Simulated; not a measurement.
# W³⁺: atomic calculation

W³⁺ (Z = 74, 71 electrons) in the configuration [Xe] 4f14 5d3 (5d3/2: 3). Computed at this level: Dirac Kohn-Sham, PBE, spin-unpolarised, spherical densities, finite nucleus (the in-house radial solver).

### Input file
```
Z 74
configuration [Xe] 4f14 5d3
relativity Dirac
functional pbe,pbe
spin unpolarised
j_filling energy
nucleus finite rms 5.3658 fm
c 137.035999084
```

Energies in input and log are in hartree, lengths in bohr (the nuclear radius in fm).

Hardware: 1 CPU thread, shared host.

### Output
```
1s1/2   1   2.0000       -2550.42410960
2s1/2   1   2.0000        -440.79076526
2p1/2   1   2.0000        -421.65246182
2p3/2   1   4.0000        -371.94237377
3s1/2   1   2.0000        -102.32027995
3p1/2   1   2.0000         -93.77582300
3p3/2   1   4.0000         -83.02668410
3d3/2   1   4.0000         -68.60779651
3d5/2   1   6.0000         -66.27007180
4s1/2   1   2.0000         -21.94139321
4p1/2   1   2.0000         -18.39387740
4p3/2   1   4.0000         -15.90307920
4d3/2   1   4.0000         -10.06943038
4d5/2   1   6.0000          -9.61044590
4f5/2   1   6.0000          -2.31387007
4f7/2   1   8.0000          -2.23154468
5s1/2   1   2.0000          -3.94452610
5p1/2   1   2.0000          -2.88977166
5p3/2   1   4.0000          -2.52360122
5d3/2   1   3.0000          -1.15504860
5d5/2   1   0.0000          -1.12011079
Etot -16161.552334512202
Ekin 18200.061457732176
Encl -40287.827423339826
Eh 6250.479616766218
Exc -324.2659856707696
err 1.3384347057648631e-08
it 15
```

### Slater integrals of the outer shells (hartree)

| integral | value |
| --- | --- |
| F0(5d3/2,5d3/2) | 0.5208 |
| F2(5d3/2,5d3/2) | 0.2718 |
| F4(5d3/2,5d3/2) | 0.1796 |
| F0(5d3/2,4f7/2) | 0.6695 |
| F2(5d3/2,4f7/2) | 0.1594 |
| F4(5d3/2,4f7/2) | 0.0757 |
| G1(5d3/2,4f7/2) | 0.0637 |
| G3(5d3/2,4f7/2) | 0.0547 |
| G5(5d3/2,4f7/2) | 0.0425 |
| F0(5d3/2,4f5/2) | 0.6705 |
| F2(5d3/2,4f5/2) | 0.1570 |
| F4(5d3/2,4f5/2) | 0.0740 |
| G1(5d3/2,4f5/2) | 0.0611 |
| G3(5d3/2,4f5/2) | 0.0530 |
| G5(5d3/2,4f5/2) | 0.0413 |
| F0(5d3/2,5p3/2) | 0.5923 |
| F2(5d3/2,5p3/2) | 0.2943 |
| G1(5d3/2,5p3/2) | 0.3568 |
| G3(5d3/2,5p3/2) | 0.2201 |
| F0(5d3/2,5d5/2) | 0.5139 |

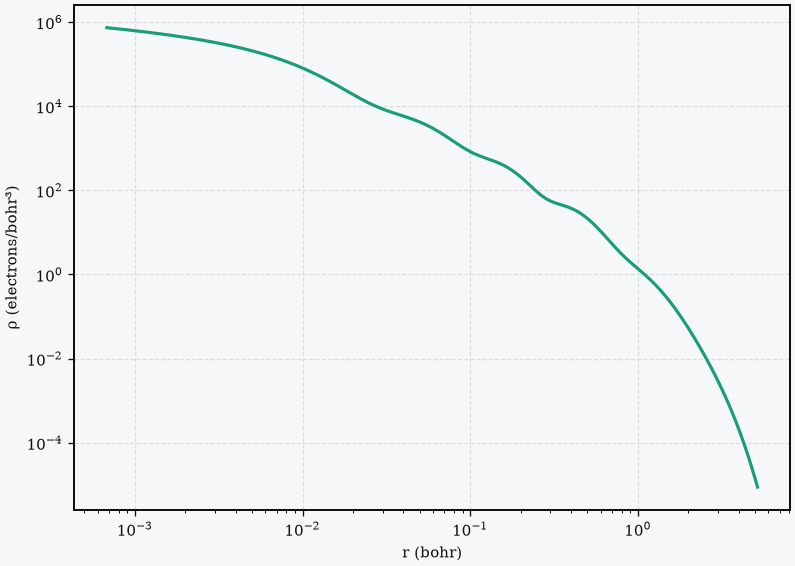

Fig. 1: The electron density ρ(r) on a logarithmic scale. The density falls from 740000 electrons/bohr³ at the inner end (r = 0.00068 bohr) to 0.001 at r = 3.41 bohr, a common measure of the size of an atom or ion. The highest occupied orbital, 5d3/2 (⟨r⟩ = 1.74 bohr, −31.4 eV), is also the most diffuse and sets the fall-off far out: over the last part drawn ln ρ falls by 2.7 per bohr, against 2√(−2ε) = 3.0 for the pure exponential. The steps in the slope mark the shells; the radial density has its minima at 0.024, 0.10 and 0.30 bohr.

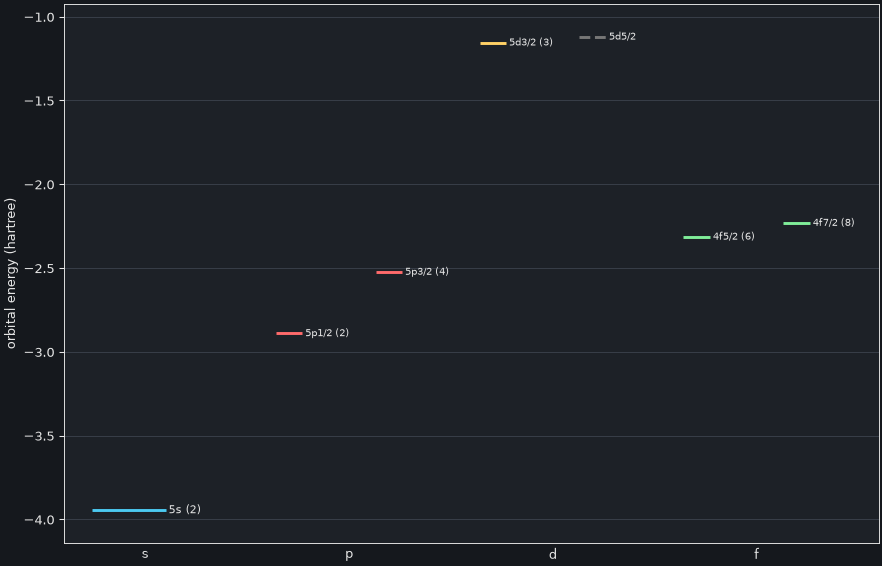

Fig. 2: The outer levels are drawn by angular momentum (occupations in brackets, the lower j at the left of each column, empty levels dashed). The highest occupied level is 5d3/2 at −1.16 hartree. The highest 5 occupied levels, from the top down, are 5d3/2 (−1.16 hartree), 4f7/2 (−2.23 hartree), 4f5/2 (−2.31 hartree), 5p3/2 (−2.52 hartree), 5p1/2 (−2.89 hartree). The lowest empty level drawn is 5d5/2 at −1.12 hartree. Spin-orbit splittings: 5d 0.0349 hartree, 4f 0.0823 hartree, 5p 0.366 hartree. The semi-empirical ionisation energy (NIST) is 38.2 eV; minus the highest level, 31.4 eV, lies 18 % below it, as is usual for a semilocal functional, whose potential decays too fast.

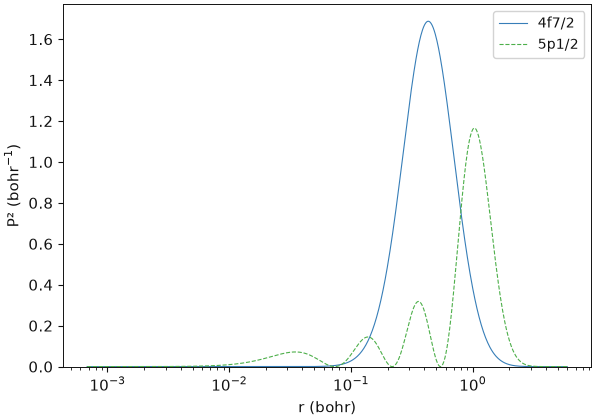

Fig. 3: The radial probability densities P² (large components) of 4f7/2 and 5p1/2. 4f7/2: outer maximum at 0.431 bohr, ⟨r⟩ = 0.611 bohr, 0 nodes, eigenvalue −60.7 eV; 5p1/2: outer maximum at 1.03 bohr, ⟨r⟩ = 1.17 bohr, 3 nodes, eigenvalue −78.6 eV.

### Summary

| quantity | value |
| --- | --- |
| outcome | converged |
| total energy | −16161.5523 hartree |
| kinetic energy | 18200.0615 hartree |
| electron–nucleus energy | −40287.8274 hartree |
| Hartree energy | 6250.4796 hartree |
| exchange–correlation energy | −324.265986 hartree |
| radius at density 0.001 e/bohr³ | 3.41 bohr |
| SCF iterations | 15 |

Run time: the run behind this took 0.18 s (wall time) on one thread (processor not recorded).
